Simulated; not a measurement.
# The band structure of LaF₃ at 300 K

LaF₃ (space group I4/mmm) as one snapshot of a short molecular-dynamics run at 300 K. Each dot is a state of the changed cell, its area the share of a small-cell state at that wave vector; grey lines are the bands of the unchanged cell, joined by number, so that crossings can look like narrow gaps. Calculated with the LDA+U functional (a plane-wave cutoff of 420 eV and 6 × 4 × 4 k-points). Zero is the highest filled state on the path of each.

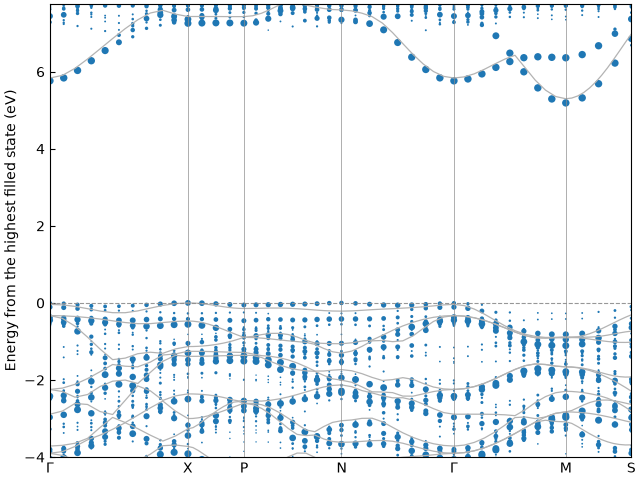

Below the highest filled state on the path, down to −4.0 eV, 10 % of the weight still sits in levels that hold at least 0.8 of a state (levels at one energy counted together); 53 % is spread over levels that hold less than half. So many levels share a small-cell state among them. In a supercell even a slight disorder does that, since it mixes the states that fold onto one energy. On this path the gap is 5.19 eV, against 5.30 eV in the unchanged cell. One set of positions of 16 atoms is shown; an average over many would turn the separate levels into smooth, broadened bands. Spin–orbit coupling is left out.

What the underlying runs cost (LDA+U, LaF3, cutoff 420 eV), all on 4 threads of AMD EPYC 9R14 (Zen 4), shared host:

| run | atoms | k-mesh | dense mesh | wall time |
| --- | --- | --- | --- | --- |
| SCF, states at listed k-points and DOS | 16 | 6×4×4 | – | 37 s |
| SCF, bands and DOS | 4 | 10×10×10 | 14×14×14 | 4 s |
